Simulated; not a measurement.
# CH5BNSi (charge +1): geometry relaxation

System: CH5BNSi, charge +1.
Method: RKS PBE-D4/def2-SVP.

Figures and captions count atoms from 1; the log counts them from 0 in places.

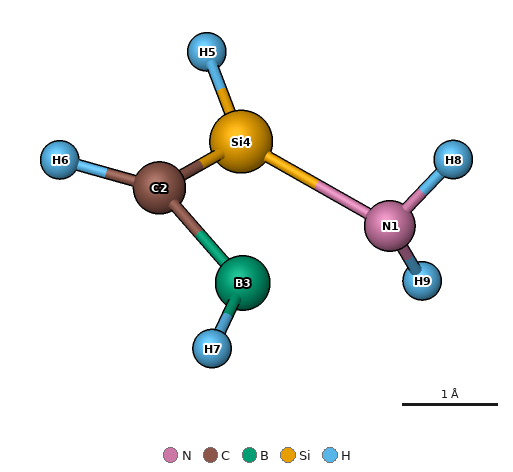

Figure 1. The starting structure (ball-and-stick view, seen at a tilt; atoms are numbered from 1 in the order of the input). Bond lengths as drawn: B–C 1.61 Å, B–H 1.18 Å, C–H 1.09 Å, C–Si 1.29 Å, H–N 1.02 Å, H–Si 1.42 Å and N–Si 1.89 Å.

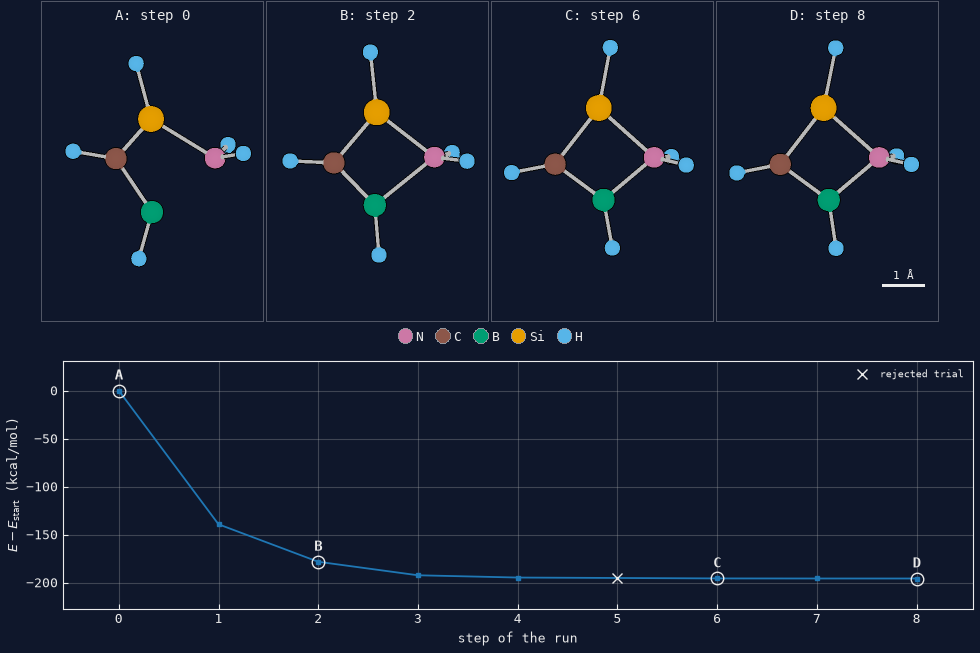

Figure 2. Frames of the relaxation (ball-and-stick view, seen at a tilt) above the curves, on which the letters mark them (the first geometry is step 0 here and step 1 in the log).

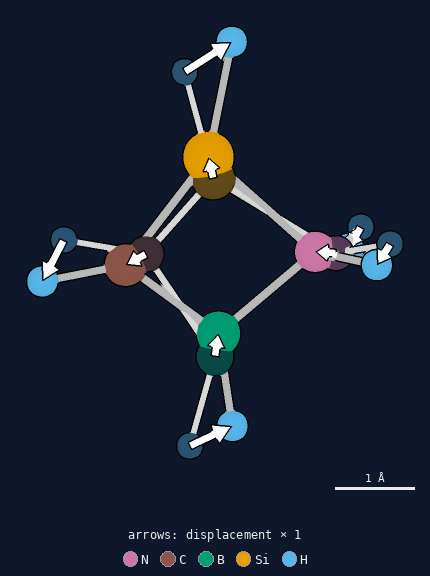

Figure 3. Start (faint) and end (solid) with the displacements as white arrows, at true length (ball-and-stick view, seen at a tilt). The two geometries are laid on each other by the best rigid fit. H5 moves most after the best rigid fit: 0.71 Å. Largest moves by element: H 0.71 Å, B 0.30 Å, C 0.30 Å, Si 0.28 Å, N 0.27 Å. Among the contacts that change: C2–Si4 1.288 → 1.730 Å, N1–B3 2.029 → 1.612 Å, C2–B3 1.610 → 1.510 Å, Si4–H5 1.420 → 1.498 Å. Among the angles that change: C2–Si4–H5 122.1° → 153.1°, N1–Si4–H5 137.3° → 120.4°, Si4–C2–H6 121.6° → 138.0°. After 8 geometry steps the energy has fallen by 195.8 kcal/mol. Largest force component: 39 eV/Å at the start, 0.015 eV/Å at the end. The line search rejected the trial step at point 5 (counted from 0) and went back. (Atoms are counted from 1 in the order of the input.)

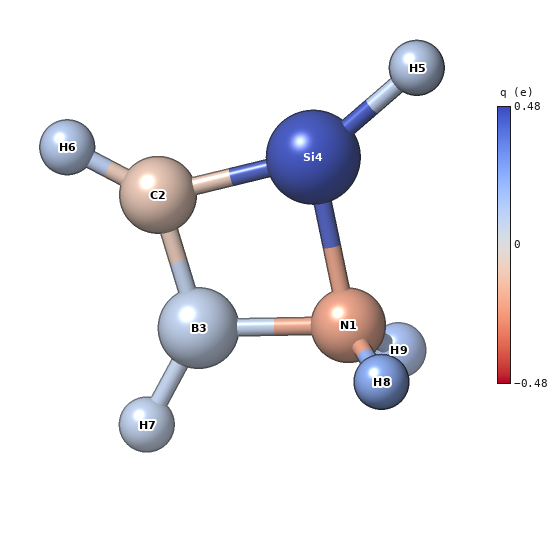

Figure 4. Mulliken charges, as the colour of each atom (ball-and-stick view, seen at a tilt; atoms are numbered from 1 in the order of the input). By element: N −0.22, C −0.10, B +0.10, Si +0.46 and H +0.10 to +0.22 e.

The input that produced these results follows, with the program's output.

The input:
```yaml
crystal:
  periodic: [false, false, false]
  atoms:
    - {symbol: N, position_ang: [-0.497920, -0.980443, -0.643133]}
    - {symbol: C, position_ang: [0.466711, 0.926285, 0.598504]}
    - {symbol: B, position_ang: [0.368374, -0.583504, 1.148167]}
    - {symbol: Si, position_ang: [-0.059707, 0.852970, -0.574999]}
    - {symbol: H, position_ang: [-0.175467, 1.986190, -1.422827]}
    - {symbol: H, position_ang: [0.849933, 1.867201, 0.995045]}
    - {symbol: H, position_ang: [0.712704, -1.041550, 2.179656]}
    - {symbol: H, position_ang: [0.029596, -1.410252, -1.402996]}
    - {symbol: H, position_ang: [-1.510055, -1.067518, -0.734789]}
basis:
  gaussian: {orbitals: def2-SVP}
total_charge: 1
hamiltonian: {xc: pbe, dispersion: d4}
relax: {f_tol: 0.03, max_steps: 250}
```

Command:
```bash
dft run in.yaml --threads 2 --pin off --events-out ev --progress --plain --max-ram 4352MiB
```

Log:
```
Functional definition: PBE
  name "PBE"
  cite "Perdew, Burke & Ernzerhof, Phys. Rev. Lett. 77, 3865 (1996) doi:10.1103/PhysRevLett.77.3865"
  parent pbe
  parameter kappa = 0.804
  parameter beta = 0.06672455060314922
  exchange = pbe_x(kappa = kappa, mu = beta*pi^2/3)
  correlation = pbe_c(beta = beta)
970 factors; their error is unknown
mean field evaluation 1: about -11104.2863 eV, gradient 1.1e2 eV
mean field evaluation 2: about -11000.4066 eV, gradient 1.8e2 eV
mean field evaluation 4: about -11130.7044 eV, gradient 2.7e1 eV
mean field evaluation 8: about -11132.8606 eV, gradient 8.6e-2 eV
mean field evaluation 16: about -11132.7968 eV, gradient 2.2e-5 eV
mean field -11132.79677720 eV, -409.1227354812 hartree, gradient 2.2e-5 eV, S^2 0.000000; 0 other end points of the search recorded, 0 dependent functions left out
the calculation of the forces begins
reference -11132.79681036 eV, -409.1227367000 hartree; 18, 18 occupied and 67, 67 virtual orbitals, 970 factors
relax step   1: F+E_penalty+E_count = -11132.95244433 eV  Δ(F+E_penalty+E_count) = +0.000e0 eV  max|allowed force component| = 3.863e1 eV/Å  Δτ_max = 0.0000 Å  (28 SCF iters, accepted)
these checks for a lower state are left out or cut short: starts, cluster_reference, orbital_swaps, neighbouring_geometries, increment
970 factors; their error is unknown
mean field -11138.83814330 eV, -409.3447515906 hartree, gradient 7.5e-6 eV, S^2 0.000000; 0 other end points of the search recorded, 0 dependent functions left out
the calculation of the forces begins
reference -11138.83817695 eV, -409.3447528272 hartree; 18, 18 occupied and 67, 67 virtual orbitals, 970 factors
relax step   2: F+E_penalty+E_count = -11138.99399056 eV  Δ(F+E_penalty+E_count) = -6.042e0 eV  max|allowed force component| = 1.262e1 eV/Å  Δτ_max = 0.1956 Å  (36 SCF iters, accepted)
these checks for a lower state are left out or cut short: starts, cluster_reference, orbital_swaps, neighbouring_geometries, increment
970 factors; their error is unknown
mean field evaluation 32: about -11140.5308 eV, gradient 5.4e-6 eV
mean field -11140.53082567 eV, -409.4069565205 hartree, gradient 5.4e-6 eV, S^2 0.000000; 0 other end points of the search recorded, 0 dependent functions left out
the calculation of the forces begins
reference -11140.53085950 eV, -409.4069577636 hartree; 18, 18 occupied and 67, 67 virtual orbitals, 970 factors
relax step   3: F+E_penalty+E_count = -11140.68700475 eV  Δ(F+E_penalty+E_count) = -1.693e0 eV  max|allowed force component| = 4.054e0 eV/Å  Δτ_max = 0.1953 Å  (29 SCF iters, accepted)
these checks for a lower state are left out or cut short: starts, cluster_reference, orbital_swaps, neighbouring_geometries, increment
970 factors; their error is unknown
mean field -11141.14099338 eV, -409.4293797700 hartree, gradient 2.2e-5 eV, S^2 0.000000; 0 other end points of the search recorded, 0 dependent functions left out
the calculation of the forces begins
reference -11141.14102705 eV, -409.4293810075 hartree; 18, 18 occupied and 67, 67 virtual orbitals, 970 factors
relax step   4: F+E_penalty+E_count = -11141.29746911 eV  Δ(F+E_penalty+E_count) = -6.105e-1 eV  max|allowed force component| = 7.041e-1 eV/Å  Δτ_max = 0.1948 Å  (28 SCF iters, accepted)
these checks for a lower state are left out or cut short: starts, cluster_reference, orbital_swaps, neighbouring_geometries, increment
970 factors; their error is unknown
mean field -11141.24346211 eV, -409.4331454263 hartree, gradient 2.2e-5 eV, S^2 0.000000; 0 other end points of the search recorded, 0 dependent functions left out
the calculation of the forces begins
reference -11141.24349607 eV, -409.4331466743 hartree; 18, 18 occupied and 67, 67 virtual orbitals, 970 factors
relax step   5: F+E_penalty+E_count = -11141.39993084 eV  Δ(F+E_penalty+E_count) = -1.025e-1 eV  max|allowed force component| = 6.893e-1 eV/Å  Δτ_max = 0.1786 Å  (29 SCF iters, accepted)
these checks for a lower state are left out or cut short: starts, cluster_reference, orbital_swaps, neighbouring_geometries, increment
970 factors; their error is unknown
mean field -11141.24362014 eV, -409.4331512340 hartree, gradient 1.2e-5 eV, S^2 0.000000; 0 other end points of the search recorded, 0 dependent functions left out
the calculation of the forces begins
reference -11141.24365409 eV, -409.4331524817 hartree; 18, 18 occupied and 67, 67 virtual orbitals, 970 factors
relax step   6: F+E_penalty+E_count = -11141.39981338 eV  Δ(F+E_penalty+E_count) = +1.175e-4 eV  max|allowed force component| = 6.342e-1 eV/Å  Δτ_max = 0.0949 Å  (30 SCF iters, rejected (line search))
these checks for a lower state are left out or cut short: starts, cluster_reference, orbital_swaps, neighbouring_geometries, increment
970 factors; their error is unknown
mean field -11141.28289488 eV, -409.4345945542 hartree, gradient 1.3e-5 eV, S^2 0.000000; 0 other end points of the search recorded, 0 dependent functions left out
the calculation of the forces begins
reference -11141.28292887 eV, -409.4345958031 hartree; 18, 18 occupied and 67, 67 virtual orbitals, 970 factors
relax step   7: F+E_penalty+E_count = -11141.43935288 eV  Δ(F+E_penalty+E_count) = -3.942e-2 eV  max|allowed force component| = 1.851e-1 eV/Å  Δτ_max = 0.0463 Å  (31 SCF iters, accepted)
these checks for a lower state are left out or cut short: starts, cluster_reference, orbital_swaps, neighbouring_geometries, increment
970 factors; their error is unknown
mean field evaluation 64: about -11141.2864 eV, gradient 6.4e-5 eV
mean field -11141.28635008 eV, -409.4347215302 hartree, gradient 1.3e-5 eV, S^2 0.000000; 0 other end points of the search recorded, 0 dependent functions left out
the calculation of the forces begins
reference -11141.28638405 eV, -409.4347227786 hartree; 18, 18 occupied and 67, 67 virtual orbitals, 970 factors
relax step   8: F+E_penalty+E_count = -11141.44282310 eV  Δ(F+E_penalty+E_count) = -3.470e-3 eV  max|allowed force component| = 7.098e-2 eV/Å  Δτ_max = 0.0415 Å  (30 SCF iters, accepted)
these checks for a lower state are left out or cut short: starts, cluster_reference, orbital_swaps, neighbouring_geometries, increment
970 factors; their error is unknown
mean field -11141.28690741 eV, -409.4347420119 hartree, gradient 1.3e-5 eV, S^2 0.000000; 0 other end points of the search recorded, 0 dependent functions left out
the calculation of the forces begins
reference -11141.28694140 eV, -409.4347432608 hartree; 18, 18 occupied and 67, 67 virtual orbitals, 970 factors
relax step   9: F+E_penalty+E_count = -11141.44341545 eV  Δ(F+E_penalty+E_count) = -5.923e-4 eV  max|allowed force component| = 1.451e-2 eV/Å  Δτ_max = 0.0093 Å  (32 SCF iters, accepted)
970 factors; their error is unknown
mean field -11141.28690741 eV, -409.4347420119 hartree, gradient 1.3e-5 eV, S^2 0.000000; 1 other end points of the search recorded, 0 dependent functions left out
the calculation of the forces begins
reference -11141.28694140 eV, -409.4347432608 hartree; 18, 18 occupied and 67, 67 virtual orbitals, 970 factors
Total energy: -11141.44344943 eV, -409.4404948249 hartree
Atom 0 at    -0.395541    -0.757721    -0.522036 Å, force     0.005396    -0.002047    -0.001052 eV/Å
Atom 1 at     0.599683     1.041825     0.841432 Å, force    -0.002744    -0.007784     0.003526 eV/Å
Atom 2 at     0.293655    -0.435898     0.898743 Å, force    -0.002572    -0.004681     0.013174 eV/Å
Atom 3 at    -0.084874     1.069416    -0.746682 Å, force    -0.004715     0.014505    -0.011256 eV/Å
Atom 4 at    -0.486158     1.755614    -2.016067 Å, force     0.001694    -0.004265     0.004583 eV/Å
Atom 5 at     1.060336     1.748451     1.542309 Å, force     0.001503    -0.000020    -0.006261 eV/Å
Atom 6 at     0.445338    -1.316403     1.707260 Å, force     0.000231     0.001015    -0.004181 eV/Å
Atom 7 at     0.119119    -1.443752    -1.103935 Å, force    -0.001809     0.001429     0.000924 eV/Å
Atom 8 at    -1.367389    -1.112152    -0.458396 Å, force     0.003017     0.001848     0.000542 eV/Å
Dipole moment:    -0.282314    -0.211430    -0.540647 e Å
```

Trajectory as extended XYZ (Å, eV, eV/Å), 9 frames, from step=1 to step=9:
```
9
Properties=species:S:1:pos:R:3:forces:R:3 step=1 energy=-11132.95244
N    -0.4979   -0.9804   -0.6431    1.0250   2.1964   1.2380
C     0.4667    0.9263    0.5985   16.7940   0.0040  38.6263
B     0.3684   -0.5835    1.1482   -0.2690   4.1843  -2.7671
Si   -0.0597    0.8530   -0.5750  -16.5896  -3.6280 -36.3058
H    -0.1755    1.9862   -1.4228   -0.7053   0.6912  -1.9765
H     0.8499    1.8672    0.9950    0.4508  -0.2145   1.1526
H     0.7127   -1.0415    2.1797   -0.1945  -1.3224   0.2309
H     0.0296   -1.4103   -1.4030   -0.0210  -1.0077  -0.2010
H    -1.5101   -1.0675   -0.7348   -0.4905  -0.9033   0.0027
9
Properties=species:S:1:pos:R:3:forces:R:3 step=2 energy=-11138.99399
N    -0.4806   -0.9190   -0.6346    0.5310   1.0864   0.6630
C     0.5219    0.9747    0.7000    5.4530  -0.1589  12.6221
B     0.3683   -0.4827    1.0964   -0.0476   1.0644  -0.6540
Si   -0.0811    0.9031   -0.6503   -5.5356  -1.1664 -12.1350
H    -0.2419    2.0171   -1.5915   -0.4425  -0.0910  -0.9707
H     0.9187    1.8894    1.1424    0.3300  -0.1542   0.8402
H     0.6343   -1.1852    2.0726   -0.4254  -0.2052  -0.8764
H     0.0409   -1.4952   -1.3297   -0.2745  -0.1112   0.4044
H    -1.4963   -1.1529   -0.6626    0.4115  -0.2639   0.1063
9
Properties=species:S:1:pos:R:3:forces:R:3 step=3 energy=-11140.68700
N    -0.4475   -0.8552   -0.5910    0.2027   0.0290   0.4506
C     0.5557    0.9970    0.7655    1.9740   0.9444   4.0540
B     0.3563   -0.4370    1.0454   -0.3444  -0.8195  -0.3712
Si   -0.0973    0.9412   -0.7073   -1.7224   0.0623  -3.9935
H    -0.3190    1.9832   -1.7513   -0.2709  -0.3597  -0.4376
H     0.9732    1.8738    1.2759    0.1439  -0.2771   0.4730
H     0.5489   -1.2782    1.9235   -0.2593   0.2019  -0.7019
H     0.0577   -1.5050   -1.2349   -0.0917   0.1604   0.3631
H    -1.4437   -1.1706   -0.5833    0.3681   0.0581   0.1634
9
Properties=species:S:1:pos:R:3:forces:R:3 step=4 energy=-11141.29747
N    -0.4102   -0.7983   -0.5343   -0.0076  -0.4236   0.1975
C     0.5842    1.0266    0.8159    0.4317   0.5838   0.6932
B     0.3244   -0.4326    0.9695   -0.3412  -0.6205  -0.4638
Si   -0.1028    0.9919   -0.7459   -0.1175   0.7041  -0.6323
H    -0.4045    1.9036   -1.9067   -0.1212  -0.4020  -0.0720
H     1.0252    1.8416    1.4121   -0.0123  -0.3130   0.1319
H     0.4637   -1.3434    1.7610   -0.0293   0.2053  -0.1740
H     0.0920   -1.4848   -1.1356    0.0372   0.1466   0.1862
H    -1.3880   -1.1551   -0.4933    0.1602   0.1192   0.1334
9
Properties=species:S:1:pos:R:3:forces:R:3 step=5 energy=-11141.39993
N    -0.3834   -0.7480   -0.4987   -0.4433  -0.6613  -0.6800
C     0.6008    1.0410    0.8465   -0.0967   0.1604  -0.3052
B     0.2877   -0.4363    0.8873    0.2469   0.0060   0.5623
Si   -0.0942    1.0549   -0.7586    0.2477   0.6893   0.2157
H    -0.4810    1.7954   -2.0265    0.0431  -0.2623   0.2337
H     1.0615    1.7789    1.5271   -0.1061  -0.2318  -0.1239
H     0.4123   -1.3614    1.6521    0.0858   0.1398   0.1271
H     0.1305   -1.4525   -1.0646   -0.0313   0.0895   0.0039
H    -1.3501   -1.1226   -0.4220    0.0540   0.0704  -0.0336
9
Properties=species:S:1:pos:R:3:forces:R:3 step=6 energy=-11141.39981 accepted=F
N    -0.3932   -0.7448   -0.5238   -0.0120  -0.0891   0.0160
C     0.5976    1.0804    0.8176   -0.0847  -0.6342   0.1283
B     0.2972   -0.4032    0.8932   -0.1087  -0.0774  -0.2167
Si   -0.0911    1.0774   -0.7646    0.1952  -0.2406   0.5771
H    -0.4899    1.7310   -2.0095   -0.1689   0.3106  -0.5471
H     1.0679    1.7002    1.5798    0.0884   0.4263  -0.0146
H     0.4263   -1.3184    1.6665    0.0909   0.1336   0.1439
H     0.1243   -1.4512   -1.0788    0.0305   0.0784  -0.0562
H    -1.3550   -1.1221   -0.4377   -0.0306   0.0924  -0.0307
9
Properties=species:S:1:pos:R:3:forces:R:3 step=7 energy=-11141.43935
N    -0.3945   -0.7538   -0.5215   -0.0256  -0.1601   0.0207
C     0.5992    1.0475    0.8393    0.0172  -0.0127   0.0451
B     0.2947   -0.4308    0.9002   -0.0204  -0.0438  -0.0212
Si   -0.0881    1.0648   -0.7502    0.0291   0.1851  -0.0267
H    -0.4832    1.7688   -2.0173    0.0133  -0.0693   0.0659
H     1.0620    1.7577    1.5393   -0.0425  -0.0530  -0.0708
H     0.4320   -1.3355    1.6851    0.0414   0.0748   0.0562
H     0.1239   -1.4502   -1.0885   -0.0146   0.0412  -0.0312
H    -1.3618   -1.1192   -0.4437    0.0021   0.0379  -0.0381
9
Properties=species:S:1:pos:R:3:forces:R:3 step=8 energy=-11141.44282
N    -0.3947   -0.7594   -0.5202   -0.0375  -0.0029  -0.0654
C     0.5988    1.0409    0.8406   -0.0298  -0.0710  -0.0340
B     0.2915   -0.4372    0.8981    0.0407   0.0243   0.0692
Si   -0.0870    1.0674   -0.7463    0.0137   0.0518  -0.0096
H    -0.4862    1.7552   -2.0153   -0.0046  -0.0102  -0.0008
H     1.0614    1.7433    1.5413    0.0253   0.0530   0.0380
H     0.4484   -1.3106    1.7139   -0.0154  -0.0103  -0.0279
H     0.1207   -1.4406   -1.1076   -0.0149  -0.0121   0.0241
H    -1.3687   -1.1095   -0.4619    0.0225  -0.0226   0.0065
9
Properties=species:S:1:pos:R:3:forces:R:3 step=9 energy=-11141.44341
N    -0.3955   -0.7577   -0.5220    0.0054  -0.0020  -0.0011
C     0.5997    1.0418    0.8414   -0.0027  -0.0078   0.0035
B     0.2937   -0.4359    0.8987   -0.0026  -0.0047   0.0132
Si   -0.0849    1.0694   -0.7467   -0.0047   0.0145  -0.0113
H    -0.4862    1.7556   -2.0161    0.0017  -0.0043   0.0046
H     1.0603    1.7485    1.5423    0.0015   0.0000  -0.0063
H     0.4453   -1.3164    1.7073    0.0002   0.0010  -0.0042
H     0.1191   -1.4438   -1.1039   -0.0018   0.0014   0.0009
H    -1.3674   -1.1122   -0.4584    0.0030   0.0018   0.0005
```

Summary:

| quantity | value |
| --- | --- |
| outcome | converged |
| total energy | −11141.4434 eV |
| mean-field energy | −11141.2869 eV |
| dispersion energy | −0.1565 eV |
| SCF solution under orbital rotations | stable |
| largest force (length of the vector) at the end | 0.019 eV/Å |
| hardware | 2 threads of Arm Neoverse V1, 23 GiB of memory available, shared host |
| wall time | 15 s (CPU time 28 s) |
| peak memory | 0.14 GiB |
